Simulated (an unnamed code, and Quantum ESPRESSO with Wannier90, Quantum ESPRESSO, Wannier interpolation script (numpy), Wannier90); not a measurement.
# FeNi in the unnamed code and in Quantum ESPRESSO with Wannier90

Aim: run one cell of FeNi through two programs and see how far the Hall conductivities agree.

Calculated with the unnamed code, and Quantum ESPRESSO with Wannier90; PBE, plane waves, spinors with spin–orbit coupling; Wannier interpolation.

## 1. The starting structure

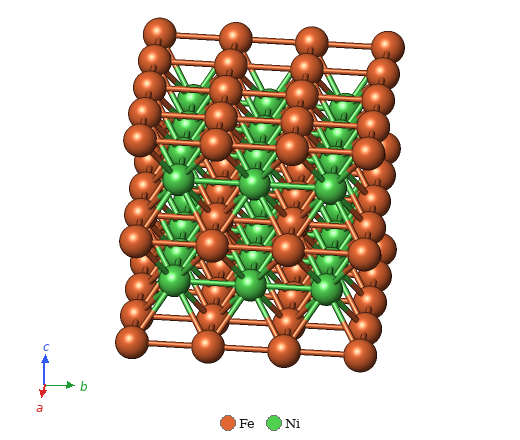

Start, viewed slightly off an axis; iron orange, nickel green. 4×3×2 cells are drawn. Some periodic images of atoms are drawn too.

The cell is taken from the Crystallography Open Database. 

## 2. Self-consistent run, the unnamed code

Anomalous and spin Hall currents need spin–orbit coupling here, so the states are spinors from the start. The run fixes the density and the energy scale for the windows of the Wannier step. With the coupling on, the direction of the moments lowers the symmetry and decides which components may be finite. A path through the zone is solved too, as a test for the model.

Starting order: parallel moments, majority spin along (1.00, 0.00, 0.00).

File input.yaml:

```yaml
crystal:
  lattice:
    - [2.533, 0.0, 0.0]
    - [0.0, 2.533, 0.0]
    - [0.0, 0.0, 3.582]
  atoms:
    - { symbol: Fe, position: [0.0, 0.0, 0.0], spin: 2.8, spin_axis: [1.0, 0.0, 0.0] }
    - { symbol: Ni, position: [0.5, 0.5, 0.5], spin: 0.8, spin_axis: [1.0, 0.0, 0.0] }
kpoints:
  mp_grid: { grid: [8, 8, 6] }
  band_path:
    path:
      - [0.0, 0.0, 0.0]
      - [0.0, 0.5, 0.0]
      - [0.5, 0.5, 0.0]
      - [0.0, 0.0, 0.0]
      - [0.0, 0.0, 0.5]
      - [0.0, 0.5, 0.5]
    npoints: 15
scf:
  occupations: { method: fermi_dirac, width: 0.05 }
  n_extra_bands: 20
  max_iter: 120
hamiltonian:
  xc: pbe
  pseudopotentials: { kind: nc_fr }
magnetization:
  noncollinear: true
  spin_orbit: true
basis:
  ecutwfc: 1070.0
output:
  write_bands: true
  eigenvalues: true
checkpoint:
  write: ck
```

Started as:

```console
> dft run input.yaml --threads 4 --pin off --max-ram 8192MiB --backend cpu --events-out ev --progress --plain --runs-dir out
```

Numbers of over 12 decimals in the logs are rounded to 6 here.

What it wrote:

```text
Warning: basis.ecutwfc = 1070 eV is below the records' recommended 1333.357926 eV, and the density's cutoff is lower with it unless basis.ecutrho_ratio is high enough to keep the records' density cutoff: compare with a run at a higher cutoff
scf.n_extra_bands = 20 over 34 filled bands (N_el = 34.0): the run solves 54 bands
Engine: dft, aarch64-unknown-linux-gnu
Pseudopotentials: kind: nc_fr
[...]
k-point 0: bands = [... 30 lower, 17.2793, 17.4456, 17.4625, 17.6542, 18.5155, 19.8272, 19.8306, 20.2638, ... 16 higher]
  k-point 1: bands = [... 30 lower, 17.2042, 17.2715, 17.3027, 17.6706, 18.1755, 18.8272, 19.4472, 19.6492, ... 16 higher]
  k-point 2: bands = [... 30 lower, 16.8395, 17.0083, 17.0492, 17.1340, 17.1862, 17.6976, 18.6705, 19.2617, ... 16 higher]
  k-point 99: bands = [... 30 lower, 17.2796, 17.3476, 17.6888, 18.4591, 19.3884, 20.5326, 25.5508, 25.5513, ... 16 higher]
[key lines of the parts left out:]
SCF converged after 15 iterations
Magnetization: |M| = 3.3964 μB,  M = (+3.3964, -0.0000, +0.0000) μB
Free energy (F): -7975.456647 eV
Fermi energy:    18.004746 eV
```

Elapsed: 97 s, on 4 threads of Arm Neoverse N1, shared host; peak memory 0.87 GiB; 6.3 min of CPU time.

This step gave:

* Fermi energy: 18.00 eV
* magnetization: 3.396 μB

The run ends ferromagnetic, in the typed pattern.

The cutoff lies under the one recommended for these potentials, to save time; total energies need not be converged at it.

## 3. Wannier functions

The dense sums are done on a tight-binding model made from this coarse mesh. The frozen window covers the Fermi energy, where the model has to be best; the outer window reaches high to give the trial orbitals states to project on.

Trial orbitals: Fe 4s, Fe 4p, Fe 3d, Ni 4s, Ni 4p and Ni 3d (36 spinor functions). The windows are counted from the Fermi energy of the run before: outer to 48.0 eV above it, frozen to 3.0 eV.

input.yaml, the sections that differ from step 2:

```yaml
kpoints:
  mp_grid: { grid: [8, 8, 6] }
checkpoint:
  read: ck
  post_process_only: true
output:
  wannier:
    kmesh: [5, 5, 4]
    projections:
      - { species: Fe, l: s, shell: 4 }
      - { species: Fe, l: p, shell: 4 }
      - { species: Fe, l: d, shell: 3 }
      - { species: Ni, l: s, shell: 4 }
      - { species: Ni, l: p, shell: 4 }
      - { species: Ni, l: d, shell: 3 }
    seedname: w
    disentanglement:
      window: [9.1, 66.0]
      frozen_window: [9.1, 21.0]
      conv_tol: 1.0e-07
      mix: 1.0
    minimise: true
    conv_tol: 1.0e-05
    max_iter: 1500
    write_tb: true
    ahc: { kmesh: [20, 20, 16], sigma_tolerance_s_per_cm: 10.0 }
# crystal, scf, hamiltonian, magnetization, basis: as in step 2
```

What it wrote:

```text
[...]
Fe: the file doesn't list 4p, so it is added from the neutral free atom
Ni: the file doesn't list 4p, so it is added from the neutral free atom
[...]
Crystal: 2 atoms, lattice volume = 22.982 Å³
Basis set: ecut = 1070 eV, 1875 PW (Γ)
Bands: 54, of which v1, the nominal top of the filled ones, is band 34 counted from 1 (33 counted from 0)
Symmetry: 4 space group operations + 4 with time reversal
[...]
WARN: <dir> 2022 periodic images of 1938 elements of H(R) lie 4.88e-4 to 1.95e-3 Å beyond their element's nearest image, near the 9.77e-4 Å window within which an element is shared among its images; whether they share it moves the interpolated H(k) by 4.2e-2 eV (Frobenius norm, root mean square over the Brillouin zone); at the model's own mesh points H(k) does not change
[key lines of the parts left out:]
Magnetization: |M| = 3.3964 μB,  M = (+3.3964, +0.0000, +0.0000) μB
Free energy (F): -7975.456647 eV
Fermi energy:    18.004746 eV
```

It took 4.5 min on 4 threads; peak memory 1.2 GiB.

This step gave:

```
gauge-invariant spread                         : 19.83 Å²
total spread                                   : 25.35 Å²
line searches of the spread                    : 45
subspace iterations                            : 53
mean miss of frozen states between mesh points : 0.006576 eV
```

The run warns that some states missed the solver's threshold; the test on the path below shows whether that reached the model.

## 4. Berry-phase sums

Now the model is summed over the zone. Several meshes show the convergence; the finer ones use the symmetry of the state to skip equivalent points.

A script picks the subspace from the projections, lowers the spread by a short descent, and takes spin and orbital operators from the orthonormalised projections. Pairs of states closer than 0.02 eV are damped in the spin and orbital sums (the key broadening serves the optics alone). Meshes are rounded to multiples of the Wannier mesh, and the results are averaged over the point group, which imposes its zeros and equalities. The tops of the windows are set anew from the energies on the Wannier mesh. The key l_leaves_out drops the listed p shells from the orbital operator. Vectors are given as (σ_yz, σ_zx, σ_xy). The axis is that of the majority spin, which the programs print as a positive magnetization (up less down electrons); the magnetic moment of electrons points against their spin, so papers that count along it give the other sign.

File berry.in:

```
seed = w
model = projections
fermi_energy = 18.00475
temperature = 300
threads = 4
electrons = 18
moments = 2.656 -0.000 0.000  0.724 -0.000 0.000
meshes = 25 25 20  55 55 44  80 80 64
reduce_mesh = true
outer_window = 9.1 64.26
frozen_window = 9.1 21.00
subspace_iterations = 15
spread_steps = 150
start = atomic
l_leaves_out = 2 5  # p shells of the metals
broadening = 0.2
plane = -0.5 -0.0 -0.5  1 0 0  0 0 1
plane_points = 61
node_window = 0.2
node_mesh = 14
tight_binding_limit = true
bands_file = bands.tsv
path = 0 0 0  0 0.5 0  0.5 0.5 0  0 0 0  0 0 0.5  0 0.5 0.5
check_window = 1.5
```

Started as:

```console
> python berry.py berry.in
```

What it wrote:

```text
Wannier interpolation of Berry-phase quantities

 bands 88, functions 36, k-points 100 (5 5 4), neighbours 6
 states in the outer window: 58 to 70; frozen: 20 to 24
 subspace: Omega_I = 20.0470 A^2 after 15 iterations; least singular value of the projections 7.46e-02; spread descent 30 steps; share on the trial orbitals 0.9902
 total spread 32.6254 A^2
   n      centre (A)                     spread (A^2)
   1    0.0000    0.0000    0.0000     1.3861
   2    0.0000    0.0000    0.0000     1.3861
   3    0.0000    0.0000    0.0000     1.5809
   4    0.0000    0.0000    0.0000     1.5809
   5    0.0000    0.0000    0.0000     1.5710
   6    0.0000    0.0000    0.0000     1.5710
[...]
sums are averaged over 8 operations of the point group (4 with time reversal)
 Fermi level of the model for 18 electrons at 300 K: 18.0681 eV (+63 meV from the typed one)

 bands on the path within 1.5 eV of the Fermi level: miss against the run's own, r.m.s. 14.4 meV, largest 99 meV (1454 levels)
 model ready after 32 s

 anomalous Hall conductivity at the Fermi level (S/cm)
   mesh            T = 0: yz          zx          xy    |  T: yz          zx          xy       seconds   points summed
   25   25   20       -271.6         0.0         0.0  |      -237.0         0.0         0.0      18.5     12500
   55   55   44       -270.6         0.0         0.0  |      -217.7         0.0         0.0      30.7     21600
   80   80   64       -188.8         0.0         0.0  |      -301.9         0.0         0.0     104.4     72900
 mesh 25 25 20: spin Hall z:xy x:yz y:zx     199.4      62.7     116.2; orbital    1636.9    1948.1    1640.5; Nernst   0.313   0.000   0.000
 mesh 55 55 44: spin Hall z:xy x:yz y:zx     162.3      59.7     199.3; orbital    1649.9    1974.0    1633.0; Nernst  -0.529   0.000   0.000
 mesh 80 80 64: spin Hall z:xy x:yz y:zx      91.7      65.7     162.3; orbital    1664.8    1976.7    1634.0; Nernst  -0.487   0.000   0.000
 without the off-diagonal position elements, mesh 55 55 44, at T:      -213.2         0.0         0.0
 largest part removed by the averaging on the shifted mesh 25 25 20 (noise of model and mesh): ahc 2, shc 26, ohc 2

 at the Fermi level, T = 300 K: states below 18.000, density of states 1.317 /eV a cell
 anomalous Nernst conductivity yz zx xy (A/(m K)):    -0.487     0.000     0.000
 plasma energies xx yy zz (eV):    6.569    6.581    6.209
 spin moment of the model (muB):    3.376    0.000    0.000
 orbital moment about the atoms (muB):   0.0993   0.0000   0.0000
 spin Hall conductivity ((hbar/e) S/cm); rows current, columns field
   x         0.0        0.0        0.0
             0.0        0.0       65.7
             0.0      -66.4        0.0
   y         0.0        0.0     -370.5
             0.0        0.0        0.0
           162.3        0.0        0.0
   z         0.0       91.7        0.0
          -131.9        0.0        0.0
             0.0        0.0        0.0
 orbital (atom-centred) Hall conductivity ((hbar/e) S/cm); rows current, columns field
   x         0.0        0.0        0.0
             0.0        0.0     1976.7
             0.0    -1631.7        0.0
   y         0.0        0.0    -1897.5
             0.0        0.0        0.0
          1634.0        0.0        0.0
   z         0.0     1664.8        0.0
         -1673.9        0.0        0.0
             0.0        0.0        0.0
[...]
curvature map on 61 x 61 points: largest |Omega| x y z (A^2)        3.6        0.0        1.4

 touching points of neighbouring bands within 0.2 eV: 9 found (14 s; the search isn't exhaustive)
    k (fractional)              lower band  E-EF (eV)  Chern number
  -0.5000   0.1505   0.0070       17       0.073 line or unresolved
  -0.5000  -0.1350  -0.0453       17      -0.052 line or unresolved
  -0.3798   0.2994   0.1937       17       0.137 line or unresolved
   0.3798  -0.2994   0.1937       17       0.137 line or unresolved
   0.3798   0.2994  -0.1937       17       0.137 line or unresolved
  -0.4470   0.1644   0.0000       17       0.125       -1
  -0.3798  -0.2994   0.1937       17       0.137 line or unresolved
   0.3798  -0.2994  -0.1937       17       0.137 line or unresolved
   0.3798   0.2994   0.1937       17       0.137 line or unresolved

 done after 230 s
```

Wall time 3.8 min (4 threads); peak memory 0.43 GiB.

Counting electrons on the dense mesh moves the Fermi energy by +63 meV from the typed one; the mesh and smearing of the self-consistent run and the miss of the model all enter. All sums of the script use the moved value.

The model follows the run's bands within 1.5 eV of the Fermi energy to 14 meV r.m.s. and 99 meV at worst, inside the 50 and 400 meV that were set as limits.

On the meshes from coarse to fine the Hall conductivity along the spin axis at 300 K reads -237, -218 and -302 S/cm. The last step changes it by about 28 %, so the sum is not converged.

On the meshes from coarse to fine the spin Hall component x:yz at 300 K reads 63, 60 and 66 (hbar/e) S/cm. The last step changes it by about 9 %.

T = 300 K, mesh [80, 80, 64]. Table of anomalous Hall conductivity, yz by shift of the Fermi energy, zero at the neutral filling:

```tsv
shift of the Fermi energy (eV)	anomalous Hall conductivity, yz (S/cm)
-1.4	346
-1.2	-747
-1.0	-1254
-0.8	-226
-0.6	-472
-0.4	-399
-0.2	-350
0.0	-302
0.2	-161
0.4	-319
0.6	-11.3
0.8	-444
1.0	-192
1.2	434
1.4	6.00
```

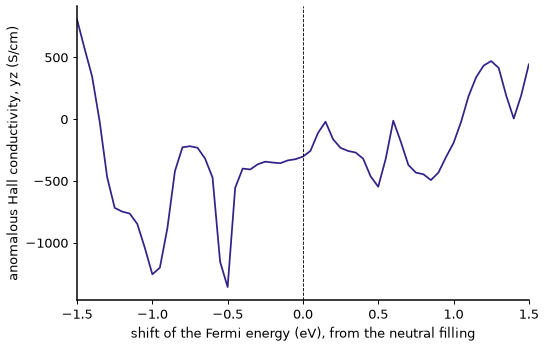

Anomalous Hall conductivity, yz against shift of the Fermi energy.

T = 300 K, mesh [80, 80, 64]. Table of spin Hall conductivity, x:yz by shift of the Fermi energy, zero at the neutral filling:

```tsv
shift of the Fermi energy (eV)	spin Hall conductivity, x:yz ((hbar/e) S/cm)
-1.50	133
-1.25	354
-1.00	997
-0.75	816
-0.50	358
-0.25	134
0.00	65.7
0.25	46.5
0.50	-116
0.75	12.3
1.00	-19.7
1.25	239
1.50	270
```

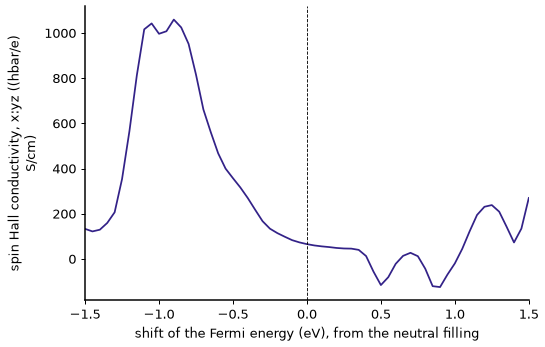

Spin Hall conductivity, x:yz against shift of the Fermi energy.

## 5. SCF on spinors, Quantum ESPRESSO

The second program starts from the same cell and the same pattern of moments (typed as fractions of the valence charge, somewhat larger).

Starting order: parallel moments, majority spin along (1.00, 0.00, 0.00).

File scf.in:

```
&control
  calculation = 'scf', prefix = 'w', outdir = './tmp', pseudo_dir = './pseudo'
/
&system
  ibrav = 0, nat = 2, ntyp = 2
  ecutwfc = 83
  occupations = 'smearing', smearing = 'fd', degauss = 0.003675
  nbnd = 55
  noncolin = .true., lspinorb = .true.
  starting_magnetization(1) = 0.262, angle1(1) = 90.0000, angle2(1) = 0.0000
  starting_magnetization(2) = 0.067, angle1(2) = 90.0000, angle2(2) = 0.0000
/
&electrons
  conv_thr = 1e-09, mixing_beta = 0.4, mixing_mode = 'plain', electron_maxstep = 100
/
CELL_PARAMETERS angstrom
 2.53300000 0.00000000 0.00000000
 0.00000000 2.53300000 0.00000000
 0.00000000 0.00000000 3.58200000
ATOMIC_SPECIES
 Fe 1.0 Fe.upf
 Ni 1.0 Ni.upf
ATOMIC_POSITIONS crystal
 Fe 0.00000000 0.00000000 0.00000000
 Ni 0.50000000 0.50000000 0.50000000
K_POINTS automatic
 8 8 6 0 0 0
```

Started as:

```console
> OMP_NUM_THREADS=1 mpirun -n 4 pw.x -nk 4 -in scf.in > scf.out
```

What it wrote:

```text
[excerpt: banner, timings and solver notes left out]
Program PWSCF v.7.5 starts
     bravais-lattice index     =            0
     lattice parameter (alat)  =       4.7867  a.u.
     unit-cell volume          =     155.0931 (a.u.)^3
     number of atoms/cell      =            2
     number of atomic types    =            2
     number of electrons       =        34.00
     number of Kohn-Sham states=           55
[...]
Called by *egterg:
     Called by h_psi:
     General routines
     Parallel routines
=------------------------------------------------------------------------------=
   JOB DONE.
=------------------------------------------------------------------------------=
=------------------------------------------------------------------------------=
   JOB DONE.
=------------------------------------------------------------------------------=
[key lines of the parts left out:]
total magnetization       =     3.40     0.00    -0.00 Bohr mag/cell
!    total energy              =    -586.19190359 Ry
the Fermi energy is    18.0055 ev
convergence has been achieved in  13 iterations
```

Read from the output:

```yaml
fermi_energy: 18.01 eV
magnetization: 3.4, 0, 0 μB
absolute_magnetization: 3.71 μB
```

The run ends ferromagnetic, in the typed pattern.

## 6. Non-self-consistent run

This interface needs every point of a uniform mesh, without symmetry, and many empty states for the outer window.

File nscf.in:

```
&control
  calculation = 'nscf', prefix = 'w', outdir = './tmp', pseudo_dir = './pseudo', verbosity = 'low'
/
&system
  ibrav = 0, nat = 2, ntyp = 2
  ecutwfc = 83
  occupations = 'smearing', smearing = 'fd', degauss = 0.003675
  nbnd = 90
  noncolin = .true., lspinorb = .true.
  starting_magnetization(1) = 0.262, angle1(1) = 90.0000, angle2(1) = 0.0000
  starting_magnetization(2) = 0.067, angle1(2) = 90.0000, angle2(2) = 0.0000
  nosym = .true., noinv = .true.
/
&electrons
  conv_thr = 1e-09, mixing_beta = 0.4, mixing_mode = 'plain', electron_maxstep = 100, diago_full_acc = .true.
/
CELL_PARAMETERS angstrom
 2.53300000 0.00000000 0.00000000
 0.00000000 2.53300000 0.00000000
 0.00000000 0.00000000 3.58200000
ATOMIC_SPECIES
 Fe 1.0 Fe.upf
 Ni 1.0 Ni.upf
ATOMIC_POSITIONS crystal
 Fe 0.00000000 0.00000000 0.00000000
 Ni 0.50000000 0.50000000 0.50000000
K_POINTS crystal
100
 0.0000000000 0.0000000000 0.0000000000 0.01000000
 0.0000000000 0.0000000000 0.2500000000 0.01000000
 0.0000000000 0.0000000000 0.5000000000 0.01000000
 ... (the rest of the uniform mesh)
```

Started as:

```console
> OMP_NUM_THREADS=1 mpirun -n 4 pw.x -nk 4 -in nscf.in > nscf.out
```

What it wrote:

```text
[excerpt: banner, timings and solver notes left out]
[banner, memory and clock lines left out]
     bravais-lattice index     =            0
     lattice parameter (alat)  =       4.7867  a.u.
     unit-cell volume          =     155.0931 (a.u.)^3
     number of atoms/cell      =            2
     number of atomic types    =            2
     number of electrons       =        34.00
     number of Kohn-Sham states=           90
     kinetic-energy cutoff     =      83.0000  Ry
     charge density cutoff     =     332.0000  Ry
[...]
new r_m :   0.4125 (alat units)  1.9744 (a.u.) for type    2
     The potential is recalculated from file :
     ./tmp/w.save/charge-density
     Starting wfcs are   40 randomized atomic wfcs +   50 random wfcs
     Band Structure Calculation
     End of band structure calculation
     Number of k-points >= 100: set verbosity='high' to print the bands.
     the Fermi energy is    18.0836 ev
     (compare with:    18.0055 eV, computed in scf)
     XML data file, pseudopotentials, collected wavefunctions
```

## 7. The interface to Wannier90

Overlaps between neighbouring points give spreads and the position operator; the spin matrices serve the spin current.

File pw2wan.in:

```
&inputpp
  outdir = './tmp', prefix = 'w', seedname = 'w'
  write_mmn = .true., write_amn = .true., write_spn = .true., spn_formatted = .true.
/
```

Started as:

```console
> OMP_NUM_THREADS=1 mpirun -n 4 pw2wannier90.x -in pw2wan.in > pw2wannier90.out
```

What it wrote:

```text
[excerpt: banner, timings and solver notes left out]
[banner, memory and clock lines left out]
     Reading nscf_save data
     ./tmp/w.save/
     IMPORTANT: XC functional enforced from input :
     Exchange-correlation= PBE
                           (   1   4   3   4   0   0   0)
     Any further DFT definition will be discarded
     Please, verify this is what you really want
     Reading collected, re-writing distributed wavefunctions
      Spin CASE ( non-collinear )
  Wannier mode is: standalone
  -----------------
  *** Reading nnkp
  -----------------
[...]
0.000000    0.000000    0.000000  1  1  1    1.000000
[... cut ...]
  *** Compute  A projections
  Number of local k points =      100
  AMN calculated
  ---------------
  *** Compute  M
  ---------------
  Number of local k points =      100
  MMN calculated
  ------------------
  *** Compute  Spin
  ------------------
  Number of local k points =      100
  SPIN calculated
  *** Orbital terms are not computed
  *** SHC terms are not computed
  ----------------
  *** Write bands
  ----------------
  *** Plot info is not printed
  *** Parity info is not printed
  ------------
  *** Stop pp
  ------------
     Internal routines:
     Internal routines:
```

[end of part 1 of 2]

[Logs and program files are shortened in this print: banners, set-up blocks, solver, clock and traceback lines can be left out without a mark of their own.]

[Logs are printed without paths, hosts, clocks, repeated set-up lines and the standing remarks that a program may print on its own settings, such as how far it seeks lower states.]

[Hosts, paths, dates, database ids (printed as entryN), source tags and the programs' standing remarks are cut or masked in the printed files.]

[Where a cell is said to come from a database of computed structures, the database is the Materials Project.]

[Lattice constants of own cells that a recipe calls measured were typed without a cited source.]
